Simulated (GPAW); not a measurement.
**Optical response of BaO**

Aim: the dielectric function of BaO, and the optical constants that follow from it. The cell comes from an older database entry, whose edges can differ from later determinations, mostly by under a per cent.

Method: DFT, PBE, plane-wave PAW (GPAW data sets), scalar-relativistic, RPA, optical limit, in GPAW 26.7.0.

The database entry behind the starting cell differs from later determinations by our own check (about 0.7 % short), so it need not match the best structure at ambient conditions.

**1. Set-up**

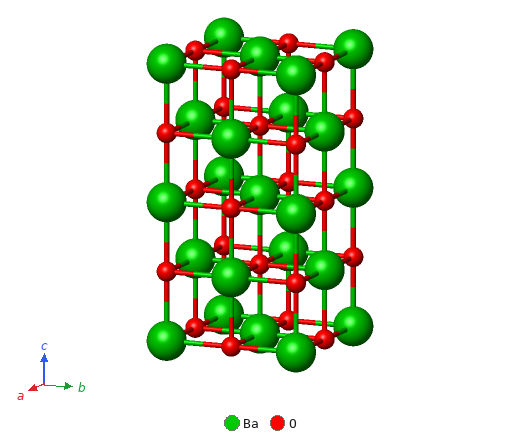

The starting structure, seen slightly off an axis (barium green, oxygen red). 1×1×2 cells are drawn. This picture shows the conventional cell, with its axes. Some periodic images of atoms are drawn too.

**2. Ground state**

First the ground state: is it a metal or has it a gap?

This step: DFT, PBE, plane-wave PAW (GPAW data sets), scalar-relativistic, ground state (GPAW 26.7.0).

The input, gs.py:

```python
from ase import Atoms
from ase.dft.bandgap import bandgap
from gpaw import GPAW, PW, FermiDirac

atoms = Atoms(['Ba', 'O'],
              cell=[[0.000000000000, 2.750000000000, 2.750000000000],
                    [2.750000000000, 0.000000000000, 2.750000000000],
                    [2.750000000000, 2.750000000000, 0.000000000000]],
              scaled_positions=[[0.000000000000, 0.000000000000, 0.000000000000],
                                [0.500000000000, 0.500000000000, 0.500000000000]],
              pbc=[True, True, True])
atoms.calc = GPAW(mode=PW(500), xc='PBE', kpts={'size': (7, 7, 7), 'gamma': True},
                  occupations=FermiDirac(0.05), maxiter=150, txt='gs.txt')
print('energy (eV)', atoms.get_potential_energy())
print('Fermi level (eV)', atoms.calc.get_fermi_level())
print('valence electrons', atoms.calc.get_number_of_electrons())
print('gap (eV)', bandgap(atoms.calc, output=None)[0])
print('direct gap (eV)', bandgap(atoms.calc, direct=True, output=None)[0])
atoms.calc.write('gs.gpw')
```

Run with:

```bash
$ OMP_NUM_THREADS=1 python gs.py
```

Numbers of over 12 decimals in the logs are rounded to 6 here.

Output:

```text
__  _  _
 | _ |_)|_||  |
 |__||  | ||/\| - 26.7.0

Versions:
  Python: 3.12.14
  ASE:    3.29.0
  Numpy:  2.5.5
  Scipy:  1.18.1
  Libxc:  7.0.0

Input parameters:
  mode=PW(ecut=500.0),
  kpts=MonkhorstPack(size=(7, 7, 7), gamma=True),
  maxiter=150,
  occupations=Occupations(name='fermi-dirac', width=0.05, fixmagmom=False),
  xc=XC(name='PBE')

Diagonalizing LCAO Hamiltonian
Converting LCAO to pw mode

                O

       Ba

Atoms  # Å, Bohr magnetons
|   | symbol |        x |        y |        z |    initial magnetic moments |
| 0 |     Ba | 0.000000 | 0.000000 | 0.000000 | ( 0.0000,  0.0000,  0.0000) |
| 1 |      O | 2.750000 | 2.750000 | 2.750000 | ( 0.0000,  0.0000,  0.0000) |

Unit cell  # Å
| periodic |        x |        y |        z |  lengths |    angles |
|      yes | 0.000000 | 2.750000 | 2.750000 | 3.889087 | 60.000000 |
|      yes | 2.750000 | 0.000000 | 2.750000 | 3.889087 | 60.000000 |
|      yes | 2.750000 | 2.750000 | 0.000000 | 3.889087 | 60.000000 |

Number of symmetries: 48
Symmetry operations  # r_c * U_cc + t_c -> r_c
|    | kind |            matrix            |
|  0 |  σ   |  1, 0, 0,  1, 0,-1,  1,-1, 0 |
|  1 |  C2  |  1, 0, 0,  1,-1, 0,  1, 0,-1 |
|  2 |  E   |  1, 0, 0,  0, 1, 0,  0, 0, 1 |
|  3 |  σ   |  1, 0, 0,  0, 0, 1,  0, 1, 0 |
|  4 |  C4  |  1, 0,-1,  1, 0, 0,  1,-1, 0 |
|  5 |  S6  |  1, 0,-1,  1,-1, 0,  1, 0, 0 |
|  6 |  σ   |  1, 0,-1,  0, 1,-1,  0, 0,-1 |
|  7 |  C3  |  1, 0,-1,  0, 0,-1,  0, 1,-1 |
|  8 |  S6  |  1,-1, 0,  1, 0, 0,  1, 0,-1 |
|  9 |  C4  |  1,-1, 0,  1, 0,-1,  1, 0, 0 |
| 10 |  C3  |  1,-1, 0,  0,-1, 1,  0,-1, 0 |
| 11 |  σ   |  1,-1, 0,  0,-1, 0,  0,-1, 1 |
| 12 |  σ   |  0, 1, 0,  1, 0, 0,  0, 0, 1 |
| 13 |  C4  |  0, 1, 0,  0, 1,-1, -1, 1, 0 |
| 14 |  C3  |  0, 1, 0,  0, 0, 1,  1, 0, 0 |
| 15 |  S6  |  0, 1, 0, -1, 1, 0,  0, 1,-1 |
| 16 |  C2  |  0, 1,-1,  1, 0,-1,  0, 0,-1 |
| 17 |  σ   |  0, 1,-1,  0, 1, 0, -1, 1, 0 |
| 18 |  S4  |  0, 1,-1,  0, 0,-1,  1, 0,-1 |
| 19 |  C4  |  0, 1,-1, -1, 1, 0,  0, 1, 0 |
| 20 |  C3  |  0, 0, 1,  1, 0, 0,  0, 1, 0 |
| 21 |  σ   |  0, 0, 1,  0, 1, 0,  1, 0, 0 |
| 22 |  S6  |  0, 0, 1,  0,-1, 1, -1, 0, 1 |
| 23 |  C4  |  0, 0, 1, -1, 0, 1,  0,-1, 1 |
| 24 |  S4  |  0, 0,-1,  1, 0,-1,  0, 1,-1 |
| 25 |  C3  |  0, 0,-1,  0, 1,-1,  1, 0,-1 |
| 26 |  C2  |  0, 0,-1,  0,-1, 0, -1, 0, 0 |
| 27 |  S6  |  0, 0,-1, -1, 0, 0,  0,-1, 0 |
| 28 |  S4  |  0,-1, 1,  1,-1, 0,  0,-1, 0 |
| 29 |  C4  |  0,-1, 1,  0, 0, 1, -1, 0, 1 |
| 30 |  C2  |  0,-1, 1,  0,-1, 0,  1,-1, 0 |
| 31 |  σ   |  0,-1, 1, -1, 0, 1,  0, 0, 1 |
| 32 |  C3  |  0,-1, 0,  1,-1, 0,  0,-1, 1 |
| 33 |  S6  |  0,-1, 0,  0, 0,-1, -1, 0, 0 |
| 34 |  S4  |  0,-1, 0,  0,-1, 1,  1,-1, 0 |
| 35 |  C2  |  0,-1, 0, -1, 0, 0,  0, 0,-1 |
| 36 |  C2  | -1, 1, 0,  0, 1, 0,  0, 1,-1 |
| 37 |  S6  | -1, 1, 0,  0, 1,-1,  0, 1, 0 |
| 38 |  S4  | -1, 1, 0, -1, 0, 1, -1, 0, 0 |
| 39 |  C3  | -1, 1, 0, -1, 0, 0, -1, 0, 1 |
| 40 |  S6  | -1, 0, 1,  0, 0, 1,  0,-1, 1 |
| 41 |  C2  | -1, 0, 1,  0,-1, 1,  0, 0, 1 |
| 42 |  C3  | -1, 0, 1, -1, 1, 0, -1, 0, 0 |
| 43 |  S4  | -1, 0, 1, -1, 0, 0, -1, 1, 0 |
| 44 |  C2  | -1, 0, 0,  0, 0,-1,  0,-1, 0 |
| 45 |  i   | -1, 0, 0,  0,-1, 0,  0, 0,-1 |
| 46 |  σ   | -1, 0, 0, -1, 1, 0, -1, 0, 1 |
| 47 |  C2  | -1, 0, 0, -1, 0, 1, -1, 1, 0 |

BZ-sampling:
  Number of BZ points: 343
  Number of IBZ points: 20

  Monkhorst-Pack size: [7, 7, 7]
  Monkhorst-Pack shift: [0, 0, 0]

K-points  # in reciprocal-cell coordinates
|     |                                coordinates |     weight |
|   0 | (  0.00000000,   0.00000000,   0.00000000) | 0.00291545 |
|   1 | (  0.14285714,   0.14285714,   0.00000000) | 0.01749271 |
|   2 | (  0.14285714,   0.14285714,   0.14285714) | 0.02332362 |
|   3 | (  0.28571429,   0.14285714,   0.14285714) | 0.03498542 |
|   4 | (  0.28571429,   0.28571429,   0.00000000) | 0.01749271 |
|   5 | (  0.28571429,   0.28571429,   0.14285714) | 0.06997085 |
|   6 | (  0.28571429,   0.28571429,   0.28571429) | 0.02332362 |
|   7 | (  0.42857143,  -0.28571429,  -0.28571429) | 0.03498542 |
|   8 | (  0.42857143,   0.28571429,  -0.42857143) | 0.13994169 |
|   9 | (  0.42857143,   0.28571429,  -0.28571429) | 0.06997085 |
| ... |                                            |            |
|  19 | (  0.42857143,   0.42857143,   0.42857143) | 0.02332362 |

Plane wave coefficients: 1067
Cutoff: 500.0 eV

Spin-components: 1 (collinear spins)
Bands:           9
Projectors:      11
Spin-degeneracy: 2
Datatype:        complex128

Parallelization:
  kpt:    1
  domain: 1
  band:   1

Density:
  Valence electrons: 16.0
  Components: 1
  Grid points: [21 21 21]
  Charge: 0.0  # |e|

Potential:
  Grid points: [21 21 21]

species:
  Ba:
    name:    Barium
    id:
    Z:       56.0
    valence: 10
    core:    46
    charge:  0.0  # [|e|]
    compensation charges:
      type: gauss
      rc: 0.37  # [Å]
      lmax: 2
    cutoffs:
      filter: 2.06  # [Å]
      core: 2.33  # [Å]
    projectors
    | kind |    occ | energy [eV] | rcut [Å] |
    |   5s |  2.000 |     -33.644 |    1.164 |
    |   6s |  2.000 |      -3.229 |    1.164 |
    |   5p |  6.000 |     -18.744 |    1.164 |
    |    p |        |       0.000 |    1.164 |
    |    d |        |       0.000 |    1.164 |
    |    d |        |      27.211 |    1.164 |

    Using partial waves for Ba as LCAO basis

  O:
    name:    Oxygen
    id:
    Z:       8.0
    valence: 6
    core:    2
    charge:  0.0  # [|e|]
    compensation charges:
      type: gauss
      rc: 0.21  # [Å]
      lmax: 2
    cutoffs:
      filter: 1.17  # [Å]
      core: 0.83  # [Å]
    projectors
    | kind |    occ | energy [eV] | rcut [Å] |
    |   2s |  2.000 |     -23.961 |    0.688 |
    |   2p |  4.000 |      -9.029 |    0.598 |
    |    s |        |       3.251 |    0.688 |
    |    p |        |      18.182 |    0.598 |
    |    d |        |       0.000 |    0.619 |

    Using partial waves for O as LCAO basis

Reference energy: -223318.694812  # eV

eigensolver:
  PPCG
  Converge bands: occupied
  niter=2

density mixing:
  MSR1-Mixer
  Pratt-step length: 0.05
  Maximum mixing coefficient: 0.75
  Old densities: 10
  SVD Regularization: 0.005
  Good broyden scale: 1.0
  Trust region scale: 1.0
  Backstep threshold: 4.0
  History deletion threshold: 6.0
  Fourier metric: weight=20.0, sigma=0.015

occupation numbers:
  Fermi-Dirac:
    width: 0.0500  # eV

poisson solver:
  ecut: 4000.0  # eV

xc functional:
  name: PBE with 2 nearest neighbor stencil

convergence criteria:
- Maximum [total energy] change in last 3 cyles: 0.0005 eV / valence electron
- Maximum integral of absolute [dens]ity change: 0.0001 electrons / valence electron
- Maximum integral of absolute [eigenst]ate change: 4e-08 eV^2 / valence electron
maximum number of iterations: 150

SCF iterations
|iter     |      energy | eigst |  dens |
|iter:   1||  -13.320432 | +0.15 |       |
|iter:   2||  -12.780873 | -1.43 | -0.89 |
|iter:   3||  -11.592510 | -0.62 | -0.95 |
|iter:   4||  -11.564909 | -1.58 | -1.38 |
|iter:   5||  -11.569315 | -2.87 | -1.64 |
|iter:   6||  -11.570995c| -3.68 | -2.35 |
|iter:   7||  -11.571040c| -4.99 | -2.93 |
|iter:   8||  -11.571045c| -5.91 | -3.54 |
|iter:   9||  -11.571044c| -6.65 | -4.19c|
|iter:  10||  -11.571045c| -7.79c| -4.94c|

Converged in 10 steps
SCF loop duration: 5.264 s (0.526 s/step)
Energy contributions relative to reference atoms: (reference = -223318.694812)

Energy contributions:
  Kinetic:          13.977892
  Coulomb:         -10.721915
  Zero:             -0.025668
  External:          0.000000
  Xc:              -14.801354
  Entropy:          -0.000000
  Spinorbit:         0.000000
  ----------------------------
  Free energy:     -11.571045
  Extrapolated:    -11.571045

dipole moment: (-33.283636, -33.283636, -33.283636)  # |e|*Ang

Fermi level: 8.429
Eigenvalues  # (at kpt = [0.000, 0.000, 0.000])
| band index |      eig [eV] | occ [0-2] |
|          0 |       -18.486 |     2.000 |
|          1 |        -7.725 |     2.000 |
|          2 |        -2.988 |     2.000 |
|          3 |        -2.988 |     2.000 |
|          4 |        -2.988 |     2.000 |
|          5 |         6.958 |     2.000 |
|          6 |         6.959 |     2.000 |
|          7 |         6.959 |     2.000 |
|          8 |        11.036 |     0.000 |

Gap: 2.067 eV
Transition (v -> c):
  (s=0, k=15, n=7, [0.43, 0.43, -0.14]) -> (s=0, k=16, n=8, [0.43, 0.43, 0.00])
Direct/indirect transitions are different
Direct gap: 2.231 eV
Transition at: (s=0, k=16, n=7, [0.43, 0.43, 0.00])

--- standard output ---
energy (eV) -11.571045
Fermi level (eV) 8.429434
valence electrons 16.0
gap (eV) 2.067200
direct gap (eV) 2.231310
```

Run time: 6.9 s. Hardware: 1 thread of Arm Neoverse V1, shared host; peak memory 0.13 GiB.

Read-outs, printed or worked out from the files:

```
energy                 : -11.57 eV
Fermi energy           : 8.429 eV
gap on the k-mesh      : 2.067 eV
direct gap on the mesh : 2.231 eV
electrons              : 16
```

There is a gap, 2.07 eV on this mesh (points off the mesh can give less), so no carriers' term is needed.

**3. Bands for the response**

The response needs many more empty bands than the density does.

This step: DFT, PBE, plane-wave PAW (GPAW data sets), scalar-relativistic, bands at fixed density (GPAW 26.7.0).

The input, nscf.py:

```python
from ase.dft.bandgap import bandgap
from gpaw import GPAW, FermiDirac

calc = GPAW('gs.gpw').fixed_density(kpts={'size': (11, 11, 11), 'gamma': True}, nbands=36, convergence={'bands': 30},
                                    occupations=FermiDirac(0.001), txt='nscf.txt')
print('gap (eV)', bandgap(calc, output=None)[0])
print('direct gap (eV)', bandgap(calc, direct=True, output=None)[0])
print('top band over the Fermi level (eV)', min(calc.get_eigenvalues(kpt=k)[29] for k in range(len(calc.get_ibz_k_points()))) - calc.get_fermi_level())
calc.write('full.gpw', mode='all')
```

Run with:

```bash
$ OMP_NUM_THREADS=1 python nscf.py
```

Output:

```text
Diagonalizing LCAO Hamiltonian
Converting LCAO to pw mode
convergence criteria:
- Maximum integral of absolute [eigenst]ate change: 4e-08 eV^2 / valence electron
maximum number of iterations: 150

SCF iterations
|iter     |      energy | eigst |  dens |
|iter:   1||             | +3.43 |       |
|iter:   2||             | +1.94 |       |
|iter:   3||             | +0.21 |       |
|iter:   4||             | -0.87 |       |
|iter:   5||             | -2.17 |       |
|iter:   6||             | -3.14 |       |
|iter:   7||             | -4.32 |       |
|iter:   8||             | -5.41 |       |
|iter:   9||             | -6.54 |       |
|iter:  10||             | -7.22 |       |
|iter:  11||             | -7.73c|       |
SCF steps: 11
  __  _  _
 | _ |_)|_||  |
 |__||  | ||/\| - 26.7.0

Versions:
  Python: 3.12.14
  ASE:    3.29.0
  Numpy:  2.5.5
  Scipy:  1.18.1
  Libxc:  7.0.0

Input parameters:
  mode=PW(ecut=500.0),
  convergence={'bands': 30},
  gpts=array([21, 21, 21]),
  kpts=MonkhorstPack(size=(11, 11, 11), gamma=True),
  maxiter=150,
  nbands=36,
  occupations=Occupations(name='fermi-dirac', width=0.001, fixmagmom=False),
  parallel={},
  xc=XC(name='PBE')

--- standard output ---
gap (eV) 1.979294
direct gap (eV) 2.067425
top band over the Fermi level (eV) 27.114595
```

It took 52 s on 1 thread; peak memory 0.18 GiB.

Read-outs, printed or worked out from the files:

| Item | Value |
| --- | --- |
| gap on the k-mesh | 1.979 eV |
| direct gap on the mesh | 2.067 eV |

**4. Dielectric function, RPA**

Local fields let the induced charge screen the field inside the cell, which as a rule lowers ε, most along directions where the density is uneven.

This step: DFT, PBE, plane-wave PAW (GPAW data sets), scalar-relativistic, RPA, optical limit (GPAW 26.7.0).

The input, df.py:

```python
from gpaw.response.df import DielectricFunction

df = DielectricFunction('full.gpw', frequencies={'type': 'nonlinear', 'domega0': 0.03, 'omega2': 8},
                        ecut=50,
                        eta=0.15,
                        nbands=30,
                        txt='df.txt')
for direction in ['x', 'z']:
    df.get_dielectric_function(xc='RPA', direction=direction, filename=f'df_{direction}.csv')
```

Run with:

```bash
$ OMP_NUM_THREADS=1 python df.py
```

Output:

```text
Using integrator: PointIntegrator
NonLinearFrequencyDescriptor(from 0.000 to 59.487 eV, 487 points)
Nonperiodic BCs:  [False False False]
Using integrator: PointIntegrator
NonLinearFrequencyDescriptor(from 0.000 to 59.487 eV, 487 points)
Nonperiodic BCs:  [False False False]

Calculating chi0 body with:
    Ground state adapter containing:
    Number of spins: 1
    Number of kpoints: 1331
    Number of irreducible kpoints: 56
    Number of completely occupied states: 8
    Number of partially occupied states: 8

    Linear response parametrization:
    q_c: [0.0, 0.0, 0.0]
    Number of frequency points: 487
    Planewave cutoff: 50.0
    Number of bands: 30
    Number of planewaves: 27
    Broadening (eta): 0.15

Integrating chi0 body.

Symmetries of q_c:
    Direct symmetries (Uq -> q): 48
    Indirect symmetries (TUq -> q): 0
In total 48 allowed symmetries.

56 groups of equivalent kpoints. 95.792637% reduction.

Integral kind: spectral function

Calculating chi0 optical extensions with:
    Ground state adapter containing:
    Number of spins: 1
    Number of kpoints: 1331
    Number of irreducible kpoints: 56
    Number of completely occupied states: 8
    Number of partially occupied states: 8

    Linear response parametrization:
    Number of frequency points: 487
    Planewave cutoff: 50.0
    Number of bands: 30
    Number of planewaves: 27
    Broadening (eta): 0.15
Integrating chi0 head and wings.

Symmetries of q_c:
    Direct symmetries (Uq -> q): 48
    Indirect symmetries (TUq -> q): 0
In total 48 allowed symmetries.

56 groups of equivalent kpoints. 95.792637% reduction.

Integral kind: spectral function wings
```

Elapsed: 8.7 s, on 1 thread; peak memory 0.23 GiB.

Read-outs, printed or worked out from the files:

```
electronic dielectric constant ε∞, mean over x, y and z (by symmetry where fewer were run) : 4.085
main peak of Im epsilon, first axis                                                        : 7.608 eV
centre of weight of the strongest loss peak in the window                                  : 10.91 eV
```

Values under the direct gap are tails of Lorentzian lines. Table of Im ε, E ∥ x or z by photon energy; read off at these points:

| photon energy (eV) | Im ε, E ∥ x or z |
| --- | --- |
| 0.00 | 0 |
| 0.50 | 0.0132 |
| 1.00 | 0.0301 |
| 1.50 | 0.0605 |
| 2.00 | 0.200 |
| 2.50 | 0.780 |
| 3.00 | 0.863 |
| 3.50 | 0.807 |
| 4.00 | 1.21 |
| 4.50 | 1.64 |
| 5.00 | 1.82 |
| 5.50 | 2.13 |
| 6.00 | 3.12 |
| 6.50 | 4.45 |
| 6.66 | 4.85 |
| 7.00 | 4.23 |
| 7.50 | 5.53 |
| 7.61 | 5.80 |
| 8.00 | 5.21 |
| 8.50 | 4.23 |
| 9.00 | 3.48 |
| 9.50 | 2.88 |
| 10.00 | 2.16 |
| 10.50 | 1.39 |
| 11.00 | 0.980 |
| 11.50 | 0.664 |
| 12.00 | 0.982 |
| 12.50 | 1.28 |
| 13.00 | 1.24 |
| 13.17 | 1.53 |
| 13.50 | 1.23 |

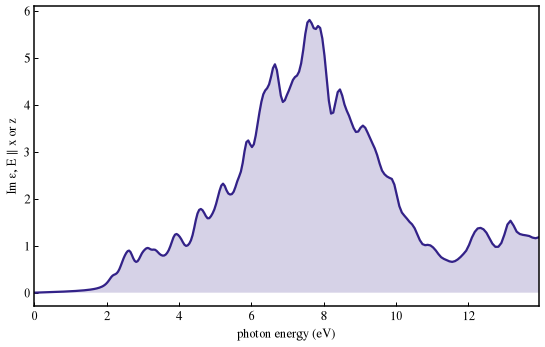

Im ε, E ∥ x or z against photon energy.

Re ε, E ∥ x or z against photon energy:

| photon energy (eV) | Re ε, E ∥ x or z |
| --- | --- |
| 0 | 4.08 |
| 1 | 4.18 |
| 2 | 4.62 |
| 3 | 4.63 |
| 4 | 4.60 |
| 5 | 5.17 |
| 6 | 5.01 |
| 7 | 3.67 |
| 8 | 0.489 |
| 9 | 0.362 |
| 10 | -0.547 |
| 11 | 0.305 |
| 12 | 1.44 |
| 13 | 1.54 |

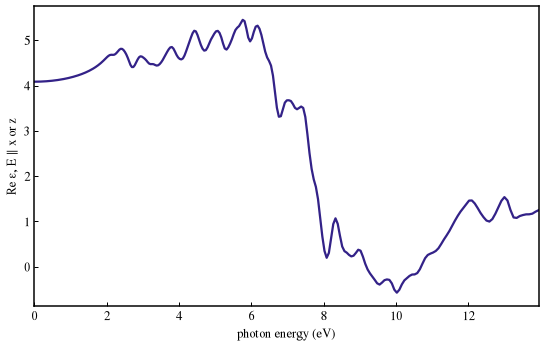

Re ε, E ∥ x or z, plotted against photon energy.

The reflectivity at normal incidence, E ∥ x or z has structure finer than the step of the table below, so its rows give means over 1 eV, whole bins alone (the curve runs from 0 to 14.0 eV). Peaks (eV: height): 8.0: 29.7, 10.0: 27.9, 13.2: 7.91.

Table of reflectivity at normal incidence, E ∥ x or z by photon energy; means over each step:

| photon energy (eV) | reflectivity at normal incidence, E ∥ x or z (%) |
| --- | --- |
| 1 | 11.8 |
| 2 | 13.3 |
| 3 | 13.5 |
| 4 | 14.6 |
| 5 | 16.5 |
| 6 | 20.1 |
| 7 | 22.2 |
| 8 | 26.6 |
| 9 | 25.3 |
| 10 | 24.9 |
| 11 | 11.1 |
| 12 | 4.56 |
| 13 | 5.95 |

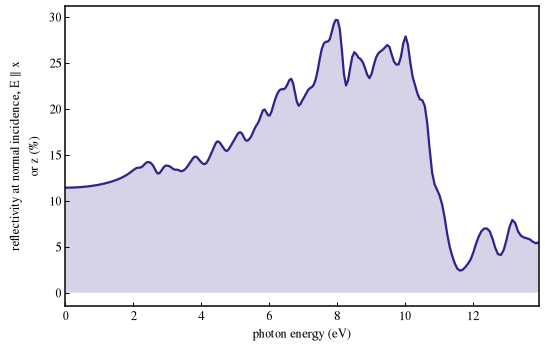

Reflectivity at normal incidence, E ∥ x or z, plotted against photon energy.

The loss function −Im 1/ε at q → 0, E ∥ x or z has structure finer than the step of the table below, so its rows give means over 1 eV, whole bins alone (the curve runs from 0 to 14.0 eV). Peaks (eV: height): 11.2: 0.976, 12.6: 0.496, 13.3: 0.456.

Values under the direct gap are tails of Lorentzian lines. The loss function −Im 1/ε at q → 0, E ∥ x or z by energy loss; means over each step:

| energy loss (eV) | loss function −Im 1/ε at q → 0, E ∥ x or z |
| --- | --- |
| 1 | 0.00181 |
| 2 | 0.0122 |
| 3 | 0.0397 |
| 4 | 0.0446 |
| 5 | 0.0672 |
| 6 | 0.0864 |
| 7 | 0.134 |
| 8 | 0.195 |
| 9 | 0.285 |
| 10 | 0.489 |
| 11 | 0.871 |
| 12 | 0.399 |
| 13 | 0.411 |

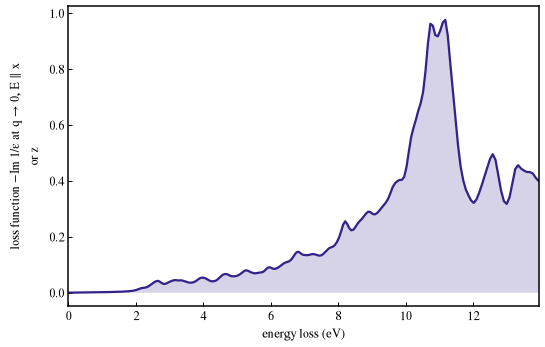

Loss function −Im 1/ε at q → 0, E ∥ x or z against energy loss.

Values under the direct gap are tails of Lorentzian lines. Table of Im ε, E ∥ x or z by photon energy; read off at these points:

| photon energy (eV) | without local fields | with local fields |
| --- | --- | --- |
| 0.00 | 0 | 0 |
| 0.50 | 0.0145 | 0.0132 |
| 1.00 | 0.0329 | 0.0301 |
| 1.50 | 0.0662 | 0.0605 |
| 2.00 | 0.218 | 0.200 |
| 2.50 | 0.857 | 0.780 |
| 3.00 | 0.949 | 0.863 |
| 3.50 | 0.887 | 0.807 |
| 4.00 | 1.31 | 1.21 |
| 4.50 | 1.79 | 1.64 |
| 5.00 | 1.98 | 1.82 |
| 5.50 | 2.30 | 2.13 |
| 6.00 | 3.33 | 3.12 |
| 6.50 | 4.70 | 4.45 |
| 6.66 | 5.10 | 4.85 |
| 7.00 | 4.53 | 4.23 |
| 7.50 | 5.96 | 5.53 |
| 7.61 | 6.23 | 5.80 |
| 8.00 | 5.52 | 5.21 |
| 8.50 | 4.60 | 4.23 |
| 9.00 | 3.86 | 3.48 |
| 9.50 | 3.09 | 2.88 |
| 10.00 | 2.27 | 2.16 |
| 10.50 | 1.43 | 1.39 |
| 11.00 | 1.04 | 0.980 |
| 11.50 | 0.753 | 0.664 |
| 12.00 | 1.08 | 0.982 |
| 12.50 | 1.38 | 1.28 |
| 13.00 | 1.63 | 1.24 |
| 13.50 | 2.13 | 1.23 |

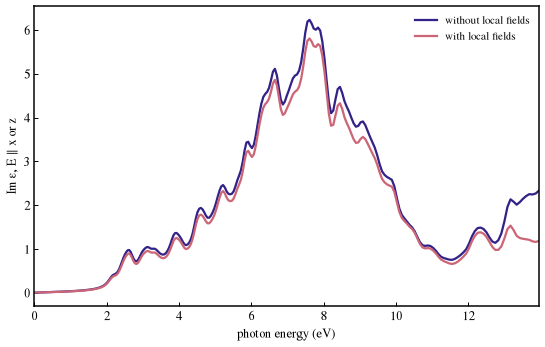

Im ε, E ∥ x or z, plotted against photon energy.

At chosen wavelengths:

| wavelength (nm) | n | k | R (%) | 1/α |
| --- | --- | --- | --- | --- |
| 1064 | 2.05 | 0.009 | 11.9 | 9.2 µm |
| 800 | 2.08 | 0.016 | 12.3 | 4.0 µm |
| 532 | 2.19 | 0.106 | 14.0 | 398 nm |
| 405 | 2.15 | 0.213 | 13.8 | 151 nm |
| 365 | 2.12 | 0.208 | 13.2 | 140 nm |
| 308 | 2.16 | 0.275 | 14.1 | 89 nm |
| 193 | 2.35 | 0.924 | 22.1 | 17 nm |

Below the direct gap, k and the depth come from the tails of the Lorentzian lines, not from transitions.

Rows near the edge hang on the gap, which this functional as a rule makes too small, and phonon-assisted absorption is left out.

**5. Summary of results**

```yaml
electronic_dielectric_constant_eps_infinity_mean_over_x_y_and_z_by_symmetry_where_fewer_were_run_rpa: 4.08
main_peak_of_im_epsilon_first_axis: 7.61 eV
centre_of_weight_of_the_strongest_loss_peak_in_the_window_first_axis: 10.9 eV
```

At this level (PBE, RPA) BaO has ε∞ = 4.08 and n = 2.03 at 1550 nm, and Im ε peaks at 7.6 eV. On the mesh the gap is 1.98 eV and the least direct gap 2.07 eV, so on this mesh the band edges lie at different points. Local fields change the static value along x from 4.47 to 4.08 (-9 %). Distinct maxima of Im ε, read by a parabola through the highest points, lie at 6.65 eV (4.9), 7.61 eV (5.8), 8.44 eV (4.3) and 13.16 eV (1.5). Excitons and phonon-assisted transitions are missing; PBE gaps are as a rule too small, which pulls the onset down and ε∞ up. Spin-orbit coupling is left out although heavy atoms are present. The sum runs over mesh points, so small or evenly spaced maxima can still be ripples of the mesh. In this version of GPAW the matrix elements of the optical limit are incomplete, which can lower ε − 1 by up to a tenth where first-row anions or d states rule, and shift it by more in d metals.

[Machine, clock and banner lines and Python warnings are left out of the logs.]

[Logs are printed without paths, hosts, clocks, repeated set-up lines and the standing remarks that a program may print on its own settings, such as how far it seeks lower states.]

[Hosts, paths, dates, database ids (printed as entryN), source tags and the programs' standing remarks are cut or masked in the printed files.]
